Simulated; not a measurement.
**Geometry relaxation of Si2NH8Cl2OF**

Si2NH8Cl2OF, computed with RKS PBE0-D4/def2-SVP.

The input holds or restrains some coordinates. Figures and captions count atoms from 1; the log counts them from 0 in places.

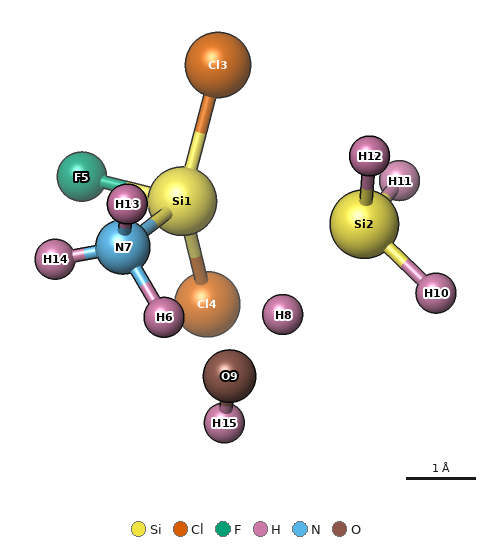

Figure 1. The structure as given in the input (ball-and-stick view, seen at a tilt; atoms are numbered from 1 in the order of the input). Bond lengths as drawn: Cl–Si 2.05 to 2.06 Å, F–Si 1.66 Å, H–N 1.01 to 1.22 Å, H–O 0.96 Å, H–Si 1.46 to 1.48 Å and N–Si 1.85 Å.

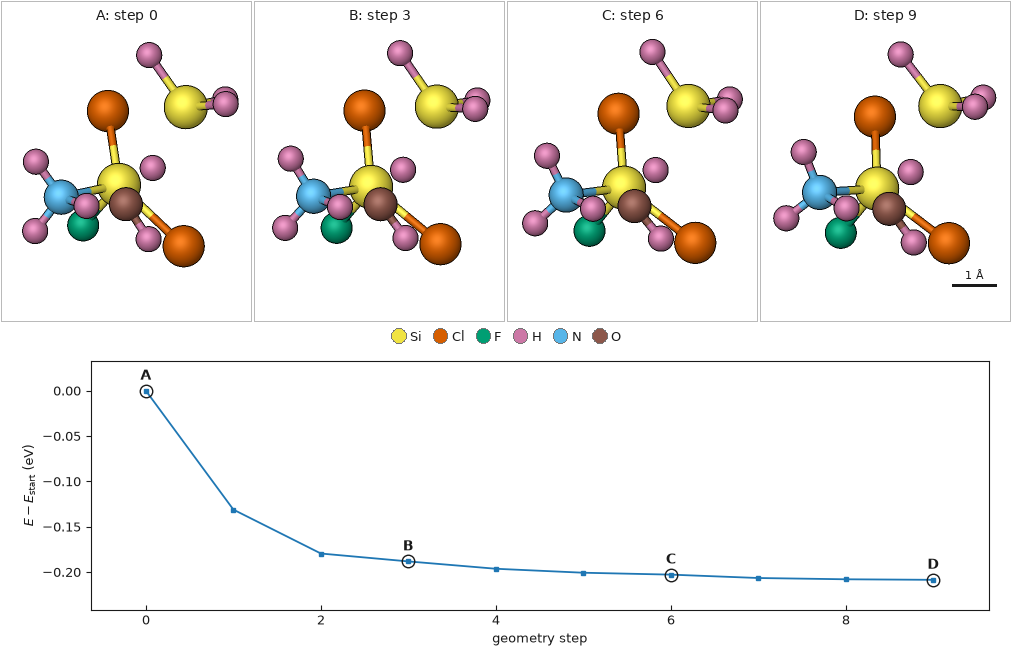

Figure 2. Frames of the restrained relaxation (ball-and-stick view, seen at an oblique angle) above the curves, on which the letters mark them (the first geometry is step 0 here and step 1 in the log).

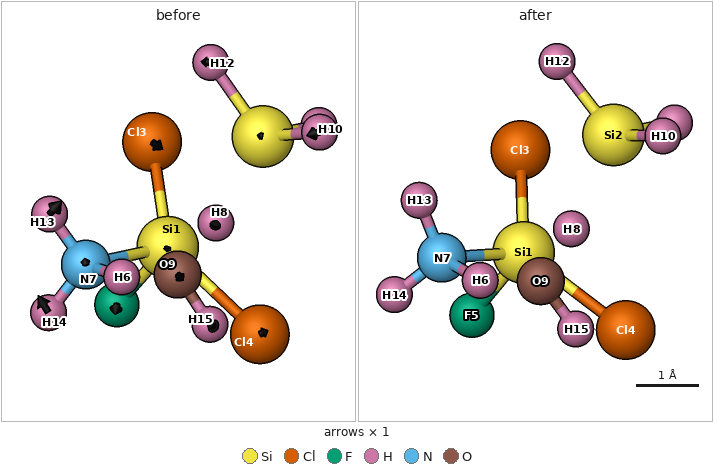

Figure 3. Before (left) and after (right) the restrained relaxation, at one scale (ball-and-stick view, seen at an oblique angle). The black arrows give the displacements, at true length. The atom that moves furthest after the best rigid fit is H14 (0.34 Å). Largest moves by element: H 0.34 Å, Cl 0.24 Å, F 0.23 Å, O 0.17 Å, N 0.13 Å, Si 0.11 Å. Among the contacts that change: Si2–H12 1.467 → 1.500 Å, Si2–H11 1.465 → 1.494 Å, Si2–H10 1.476 → 1.506 Å, Si1–Cl4 2.059 → 2.083 Å. Among the angles that change: Cl3–Si1–Cl4 134.7° → 123.8°, Cl4–Si1–N7 110.9° → 118.5°, H6–N7–H14 111.8° → 117.4°. After 9 geometry steps the energy has fallen by 0.208 eV. The largest force component left free by the constraints goes from 0.7 to 0.037 eV/Å. (Atoms are counted from 1 in the order of the input.)

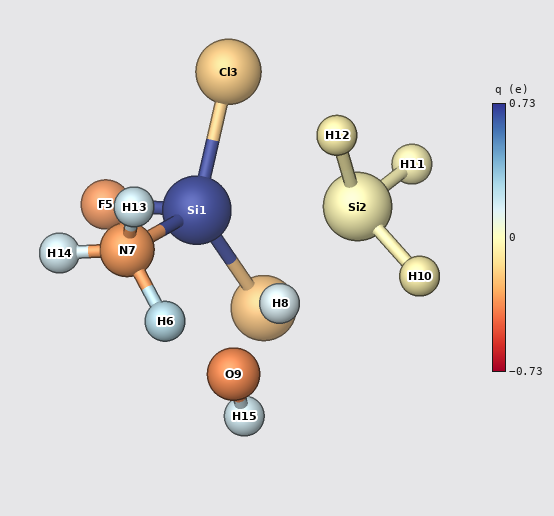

Figure 4. Mulliken charges, as the colour of each atom (ball-and-stick view, seen at a tilt; atoms are numbered from 1 in the order of the input). By element: Si −0.03 to +0.70, Cl −0.23 to −0.20, F −0.35, H −0.06 to +0.25, N −0.33 and O −0.37 e.

These pictures come from the run below.

## Input file
```yaml
crystal:
  periodic: [false, false, false]
  atoms:
    - {symbol: Si, position_ang: [-1.094100, 0.715100, -0.368500]}
    - {symbol: Si, position_ang: [0.229800, -1.771700, -0.840200]}
    - {symbol: Cl, position_ang: [-1.241000, 0.678400, -2.413100]}
    - {symbol: Cl, position_ang: [-2.143300, -0.155800, 1.174300]}
    - {symbol: F, position_ang: [-1.987600, 2.108000, -0.256400]}
    - {symbol: H, position_ang: [0.929800, 0.834400, 1.057700]}
    - {symbol: N, position_ang: [0.399700, 1.600900, 0.265700]}
    - {symbol: H, position_ang: [0.731900, -0.868800, 0.651400]}
    - {symbol: O, position_ang: [1.293300, -0.258900, 1.628100]}
    - {symbol: H, position_ang: [0.797800, -2.960400, -0.173900]}
    - {symbol: H, position_ang: [-1.022600, -2.287200, -1.397500]}
    - {symbol: H, position_ang: [1.128400, -1.477200, -1.961900]}
    - {symbol: H, position_ang: [1.081300, 1.785900, -0.461100]}
    - {symbol: H, position_ang: [0.157000, 2.486000, 0.702500]}
    - {symbol: H, position_ang: [0.739400, -0.428800, 2.393200]}
basis:
  gaussian: {orbitals: def2-SVP}
hamiltonian: {xc: pbe0, dispersion: d4}
relax: {f_tol: 0.04, max_steps: 150, escape_saddle: false, constraints: [{distance: [0, 6]}, {distance: [5, 8]}, {distance: [1, 7]}, {distance: [0, 1]}, {distance: [5, 6]}, {distance: [7, 8]}]}
```

Command:
```bash
dft run in.yaml --threads 4 --pin off --events-out ev --progress --plain --max-ram 66560MiB --backend cuda --devices 0, --max-vram 37GiB
```

## Log
```
Functional definition: PBE0
  name "PBE0"
  cite "Adamo & Barone, J. Chem. Phys. 110, 6158 (1999) doi:10.1063/1.478522"
  cite "Perdew, Burke & Ernzerhof, Phys. Rev. Lett. 77, 3865 (1996) doi:10.1103/PhysRevLett.77.3865"
  parent pbe
  parameter a = 0.25
  parameter kappa = 0.804
  parameter beta = 0.06672455060314922
  exchange = (1 - a)*pbe_x(kappa = kappa, mu = beta*pi^2/3) + a*exact_x
  correlation = pbe_c(beta = beta)
1569 factors; integrals over basis functions are off by at most 4.2e-4 eV
mean field evaluation 1: about -47140.6105 eV, gradient 6.4e1 eV
mean field evaluation 2: about -47128.2807 eV, gradient 1.0e2 eV
mean field evaluation 4: about -47148.1838 eV, gradient 5.6e0 eV
mean field evaluation 8: about -47148.2644 eV, gradient 1.0e-1 eV
mean field evaluation 16: about -47148.2644 eV, gradient 4.7e-5 eV
mean field -47148.26438948 eV, -1732.6667580720 hartree, gradient 4.7e-5 eV, S^2 0.000000; 0 other end points of the search recorded, 0 dependent functions left out
the calculation of the forces begins
reference -47148.26441846 eV, -1732.6667591368 hartree; 47, 47 occupied and 107, 107 virtual orbitals, 1569 factors
relax step   1: F+E_penalty+E_count = -47148.68549802 eV  Δ(F+E_penalty+E_count) = +0.000e0 eV  max|allowed force component| = 6.963e-1 eV/Å  Δτ_max = 0.0000 Å  (28 SCF iters, accepted)
  distance Si 0 - N 6 held at 1.848862 Å   reaction = +5.1178e-1 eV/Å
  distance H 5 - O 8 held at 1.285610 Å   reaction = +5.6136e-1 eV/Å
  distance Si 1 - H 7 held at 1.814443 Å   reaction = -1.1557e-1 eV/Å
  distance Si 0 - Si 1 held at 2.856464 Å   reaction = -1.7400e-1 eV/Å
  distance H 5 - N 6 held at 1.223026 Å   reaction = +7.3127e-1 eV/Å
  distance H 7 - O 8 held at 1.281051 Å   reaction = +1.6987e0 eV/Å
these checks for a lower state are left out or cut short: starts, cluster_reference, orbital_swaps, neighbouring_geometries, increment
1569 factors; integrals over basis functions are off by at most 6.1e-4 eV
mean field -47148.39001225 eV, -1732.6713746236 hartree, gradient 1.9e-5 eV, S^2 0.000000; 0 other end points of the search recorded, 0 dependent functions left out
[... from here on the field's lines of each further geometry are left out, up to the last ...]
relax step   2: F+E_penalty+E_count = -47148.81656469 eV  Δ(F+E_penalty+E_count) = -1.311e-1 eV  max|allowed force component| = 5.513e-1 eV/Å  Δτ_max = 0.1941 Å  (31 SCF iters, accepted)
relax step   3: F+E_penalty+E_count = -47148.86498054 eV  Δ(F+E_penalty+E_count) = -4.842e-2 eV  max|allowed force component| = 2.833e-1 eV/Å  Δτ_max = 0.0948 Å  (30 SCF iters, accepted)
relax step   4: F+E_penalty+E_count = -47148.87368675 eV  Δ(F+E_penalty+E_count) = -8.706e-3 eV  max|allowed force component| = 1.910e-1 eV/Å  Δτ_max = 0.0275 Å  (30 SCF iters, accepted)
relax step   5: F+E_penalty+E_count = -47148.88178349 eV  Δ(F+E_penalty+E_count) = -8.097e-3 eV  max|allowed force component| = 6.429e-2 eV/Å  Δτ_max = 0.0461 Å  (30 SCF iters, accepted)
relax step   6: F+E_penalty+E_count = -47148.88616089 eV  Δ(F+E_penalty+E_count) = -4.377e-3 eV  max|allowed force component| = 7.667e-2 eV/Å  Δτ_max = 0.0563 Å  (29 SCF iters, accepted)
relax step   7: F+E_penalty+E_count = -47148.88825370 eV  Δ(F+E_penalty+E_count) = -2.093e-3 eV  max|allowed force component| = 6.367e-2 eV/Å  Δτ_max = 0.0284 Å  (30 SCF iters, accepted)
relax step   8: F+E_penalty+E_count = -47148.89199241 eV  Δ(F+E_penalty+E_count) = -3.739e-3 eV  max|allowed force component| = 6.192e-2 eV/Å  Δτ_max = 0.1203 Å  (29 SCF iters, accepted)
relax step   9: F+E_penalty+E_count = -47148.89338916 eV  Δ(F+E_penalty+E_count) = -1.397e-3 eV  max|allowed force component| = 5.988e-2 eV/Å  Δτ_max = 0.0535 Å  (31 SCF iters, accepted)
the calculation of the forces begins
reference -47148.46602102 eV, -1732.6741678942 hartree; 47, 47 occupied and 107, 107 virtual orbitals, 1569 factors
relax step  10: F+E_penalty+E_count = -47148.89399194 eV  Δ(F+E_penalty+E_count) = -6.028e-4 eV  max|allowed force component| = 3.721e-2 eV/Å  Δτ_max = 0.0184 Å  (31 SCF iters, accepted)
  distance Si 0 - N 6 held at 1.848862 Å   reaction = +2.2973e-1 eV/Å
  distance H 5 - O 8 held at 1.285610 Å   reaction = +3.7560e-1 eV/Å
  distance Si 1 - H 7 held at 1.814443 Å   reaction = -2.5056e-1 eV/Å
  distance Si 0 - Si 1 held at 2.856464 Å   reaction = +2.4181e-1 eV/Å
  distance H 5 - N 6 held at 1.223026 Å   reaction = -2.6188e-3 eV/Å
  distance H 7 - O 8 held at 1.281051 Å   reaction = +1.2966e0 eV/Å
1569 factors; integrals over basis functions are off by at most 5.7e-4 eV
mean field evaluation 96: about -47148.4660 eV, gradient 1.7e-4 eV
mean field -47148.46599242 eV, -1732.6741668433 hartree, gradient 9.5e-6 eV, S^2 0.000000; 1 other end points of the search recorded, 0 dependent functions left out
the calculation of the forces begins
reference -47148.46602102 eV, -1732.6741678942 hartree; 47, 47 occupied and 107, 107 virtual orbitals, 1569 factors
Total energy: -47148.89402054 eV, -1732.6898965865 hartree
Atom 0 at    -1.091162     0.749517    -0.281525 Å, force     0.310655    -0.108150    -0.005296 eV/Å
Atom 1 at     0.276923    -1.684309    -0.885033 Å, force    -0.140917     0.086075    -0.168732 eV/Å
Atom 2 at    -1.440066     0.587866    -2.315344 Å, force     0.006826     0.008546     0.026690 eV/Å
Atom 3 at    -2.137615    -0.325847     1.162673 Å, force    -0.010899     0.023894     0.005539 eV/Å
Atom 4 at    -1.921576     2.148624    -0.044593 Å, force     0.010643    -0.014426     0.003158 eV/Å
Atom 5 at     0.892716     0.834976     1.107809 Å, force     0.069438    -0.320846     0.166810 eV/Å
Atom 6 at     0.500511     1.556634     0.201621 Å, force    -0.187508    -0.117342    -0.095378 eV/Å
Atom 7 at     0.578164    -0.765588     0.650352 Å, force     0.597512     0.607636     1.277013 eV/Å
Atom 8 at     1.139423    -0.281631     1.695275 Å, force    -0.663986    -0.154782    -1.223858 eV/Å
Atom 9 at     0.963325    -2.774613    -0.105516 Å, force     0.001262     0.008021    -0.003126 eV/Å
Atom 10 at    -0.976833    -2.287728    -1.429768 Å, force     0.007868     0.009314     0.010779 eV/Å
Atom 11 at     1.189485    -1.319175    -2.018037 Å, force     0.004077    -0.009405    -0.000419 eV/Å
Atom 12 at     1.200419     1.482926    -0.541276 Å, force    -0.034446     0.013093     0.037208 eV/Å
Atom 13 at     0.342445     2.543546     0.420537 Å, force     0.008099    -0.036285    -0.000814 eV/Å
Atom 14 at     0.483642    -0.465299     2.383123 Å, force     0.021375     0.004656    -0.029575 eV/Å
Dipole moment:     0.441743     0.552892     0.258077 e Å
```

## Trajectory as extended XYZ (Å, eV, eV/Å), 7 of the 10 frames kept, from step=1 to step=10
```
15
Properties=species:S:1:pos:R:3:forces:R:3 step=1 energy=-47148.68550
Si   -1.0941    0.7151   -0.3685    0.1382   1.0663   0.4954
Si    0.2298   -1.7717   -0.8402   -0.2200   0.4873  -0.1809
Cl   -1.2410    0.6784   -2.4131    0.1402  -0.4429  -0.4329
Cl   -2.1433   -0.1558    1.1743   -0.0654  -0.5655   0.2287
F    -1.9876    2.1080   -0.2564    0.0051  -0.0379  -0.0068
H     0.9298    0.8344    1.0577   -0.1430  -0.2236  -0.0379
N     0.3997    1.6009    0.2657    0.2876  -0.8196   0.3232
H     0.7319   -0.8688    0.6514    0.4862   1.1847   1.5689
O     1.2933   -0.2589    1.6281   -0.2868  -0.4647  -1.6043
H     0.7978   -2.9604   -0.1739    0.2566  -0.3130   0.4687
H    -1.0226   -2.2872   -1.3975   -0.6142  -0.1014  -0.2000
H     1.1284   -1.4772   -1.9619    0.3887   0.1347  -0.4616
H     1.0813    1.7859   -0.4611    0.2248   0.0500  -0.3266
H     0.1570    2.4860    0.7025   -0.2918   0.2246  -0.0533
H     0.7394   -0.4288    2.3932   -0.3060  -0.1789   0.2194
15
Properties=species:S:1:pos:R:3:forces:R:3 step=3 energy=-47148.86498
Si   -1.0874    0.7478   -0.3345    0.2358   0.1470   0.0575
Si    0.2274   -1.7322   -0.8641   -0.0984   0.0672  -0.1328
Cl   -1.2268    0.5776   -2.4038   -0.0553   0.0898   0.1323
Cl   -2.0965   -0.2696    1.1727   -0.0798  -0.0226   0.0210
F    -2.0091    2.1155   -0.2072    0.2351  -0.2833  -0.0598
H     0.9317    0.8272    1.0774    0.0394  -0.3161   0.1332
N     0.4412    1.5981    0.2644   -0.1437  -0.1091   0.0092
H     0.6292   -0.7676    0.6192    0.6876   0.5807   1.1634
O     1.2686   -0.2882    1.6205   -0.7601  -0.0939  -1.2015
H     0.8174   -2.8735   -0.0756   -0.0059   0.0541   0.0290
H    -1.0681   -2.2472   -1.4015   -0.0093  -0.0022   0.0015
H     1.1606   -1.4491   -1.9988    0.0310  -0.0273  -0.0257
H     1.1228    1.7355   -0.4856   -0.0283  -0.0481  -0.0069
H     0.1992    2.5156    0.6486   -0.0290  -0.0132  -0.0770
H     0.6894   -0.4900    2.3685   -0.0191  -0.0229  -0.0435
15
Properties=species:S:1:pos:R:3:forces:R:3 step=4 energy=-47148.87369
Si   -1.0879    0.7424   -0.3223    0.2639   0.1504   0.0060
Si    0.2359   -1.7292   -0.8683   -0.1373   0.0758  -0.1450
Cl   -1.2441    0.5920   -2.3900   -0.0264   0.0072   0.0623
Cl   -2.1084   -0.2690    1.1820   -0.0221  -0.0418  -0.0042
F    -2.0001    2.1135   -0.1992    0.1540  -0.1910   0.0169
H     0.9266    0.8317    1.0861    0.0501  -0.2953   0.1142
N     0.4443    1.5962    0.2623   -0.1433  -0.1234   0.0240
H     0.6359   -0.7602    0.6126    0.6621   0.5739   1.2144
O     1.2603   -0.2864    1.6259   -0.7497  -0.1110  -1.2206
H     0.8260   -2.8643   -0.0722   -0.0042   0.0477   0.0297
H    -1.0601   -2.2474   -1.4031    0.0042   0.0010   0.0010
H     1.1720   -1.4531   -2.0043    0.0066  -0.0129  -0.0041
H     1.1250    1.7105   -0.4924   -0.0225  -0.0434   0.0047
H     0.2069    2.5241    0.6236   -0.0244  -0.0221  -0.0648
H     0.6674   -0.5009    2.3596   -0.0110  -0.0149  -0.0345
15
Properties=species:S:1:pos:R:3:forces:R:3 step=5 energy=-47148.88178
Si   -1.0815    0.7452   -0.3150    0.3372  -0.0085   0.0350
Si    0.2415   -1.7229   -0.8783   -0.1294   0.1094  -0.1142
Cl   -1.2731    0.5951   -2.3750   -0.0245   0.0140  -0.0238
Cl   -2.0949   -0.2856    1.1795   -0.0529  -0.0511   0.0289
F    -1.9886    2.1115   -0.1701    0.0643  -0.0498   0.0225
H     0.9147    0.8428    1.1029    0.0652  -0.3277   0.0951
N     0.4540    1.5995    0.2597   -0.2077  -0.1493  -0.0403
H     0.6325   -0.7559    0.6063    0.6524   0.6154   1.2353
O     1.2374   -0.2835    1.6320   -0.6985  -0.1249  -1.2383
H     0.8352   -2.8369   -0.0566   -0.0083   0.0113   0.0057
H    -1.0532   -2.2469   -1.4101    0.0122  -0.0104   0.0072
H     1.1827   -1.4613   -2.0140   -0.0014  -0.0037  -0.0014
H     1.1381    1.6773   -0.4962    0.0130  -0.0239   0.0227
H     0.2165    2.5409    0.5818    0.0033  -0.0006  -0.0275
H     0.6385   -0.5194    2.3533   -0.0251  -0.0004  -0.0071
15
Properties=species:S:1:pos:R:3:forces:R:3 step=7 energy=-47148.88825
Si   -1.0828    0.7456   -0.3006    0.3764  -0.1298   0.0204
Si    0.2593   -1.7069   -0.8863   -0.1776   0.1107  -0.1075
Cl   -1.3343    0.6147   -2.3541   -0.0073  -0.0114  -0.0115
Cl   -2.1048   -0.3213    1.1679   -0.0170  -0.0184  -0.0043
F    -1.9666    2.1167   -0.1056   -0.0245   0.0438   0.0233
H     0.9006    0.8503    1.1150    0.0795  -0.3131   0.1094
N     0.4687    1.5915    0.2433   -0.2008  -0.0871  -0.1057
H     0.6230   -0.7427    0.6071    0.6540   0.5928   1.2679
O     1.2060   -0.2786    1.6491   -0.7262  -0.1488  -1.2317
H     0.8570   -2.8015   -0.0430    0.0063  -0.0052  -0.0125
H    -1.0275   -2.2508   -1.4163    0.0107  -0.0047  -0.0018
H     1.2029   -1.4532   -2.0229   -0.0067   0.0152   0.0135
H     1.1630    1.6035   -0.5087   -0.0174  -0.0097   0.0619
H     0.2517    2.5569    0.5070    0.0331  -0.0637   0.0018
H     0.5836   -0.5244    2.3483    0.0174   0.0295  -0.0233
15
Properties=species:S:1:pos:R:3:forces:R:3 step=9 energy=-47148.89339
Si   -1.0951    0.7491   -0.2818    0.2746  -0.0834   0.0244
Si    0.2834   -1.6785   -0.8869   -0.1837   0.0330  -0.1595
Cl   -1.4459    0.5906   -2.3165    0.0142   0.0000   0.0496
Cl   -2.1520   -0.3213    1.1615    0.0314   0.0252  -0.0318
F    -1.9205    2.1520   -0.0434    0.0280  -0.0329  -0.0067
H     0.8934    0.8314    1.1080    0.0611  -0.3247   0.1573
N     0.4995    1.5508    0.2008   -0.1810  -0.1210  -0.1017
H     0.5635   -0.7689    0.6578    0.6520   0.6129   1.2539
O     1.1392   -0.2856    1.6952   -0.7127  -0.1515  -1.1850
H     0.9792   -2.7676   -0.1112   -0.0245   0.0251  -0.0105
H    -0.9751   -2.2808   -1.4253    0.0379  -0.0002   0.0083
H     1.1941   -1.3176   -2.0231   -0.0094   0.0172   0.0094
H     1.1973    1.4649   -0.5431   -0.0334   0.0419   0.0438
H     0.3479    2.5398    0.4152    0.0147  -0.0403  -0.0123
H     0.4907   -0.4584    2.3930    0.0310  -0.0014  -0.0392
15
Properties=species:S:1:pos:R:3:forces:R:3 step=10 energy=-47148.89399
Si   -1.0912    0.7495   -0.2815    0.3107  -0.1081  -0.0053
Si    0.2769   -1.6843   -0.8850   -0.1409   0.0861  -0.1687
Cl   -1.4401    0.5879   -2.3153    0.0068   0.0085   0.0267
Cl   -2.1376   -0.3258    1.1627   -0.0109   0.0239   0.0055
F    -1.9216    2.1486   -0.0446    0.0106  -0.0144   0.0032
H     0.8927    0.8350    1.1078    0.0694  -0.3208   0.1668
N     0.5005    1.5566    0.2016   -0.1875  -0.1173  -0.0954
H     0.5782   -0.7656    0.6504    0.5975   0.6076   1.2770
O     1.1394   -0.2816    1.6953   -0.6640  -0.1548  -1.2239
H     0.9633   -2.7746   -0.1055    0.0013   0.0080  -0.0031
H    -0.9768   -2.2877   -1.4298    0.0079   0.0093   0.0108
H     1.1895   -1.3192   -2.0180    0.0041  -0.0094  -0.0004
H     1.2004    1.4829   -0.5413   -0.0344   0.0131   0.0372
H     0.3424    2.5435    0.4205    0.0081  -0.0363  -0.0008
H     0.4836   -0.4653    2.3831    0.0214   0.0047  -0.0296
```

## Results in brief

```tsv
quantity	value
outcome	converged under the restraints of the input
total energy	−47148.8940 eV
mean-field energy	−47148.4660 eV
dispersion energy	−0.4280 eV
SCF solution under orbital rotations	stable
largest force (length of the vector) at the end, held atoms and coordinates included	1.535 eV/Å
dipole moment	3.62 D
hardware	4 CPU threads and a GPU, shared host
wall time	38 s (CPU time 45 s)
peak memory	0.9 GiB
```

Hardware: one NVIDIA H100 GPU, with 4 threads of AMD EPYC 7R13. The machine and GPU were shared, and the program was a development build.
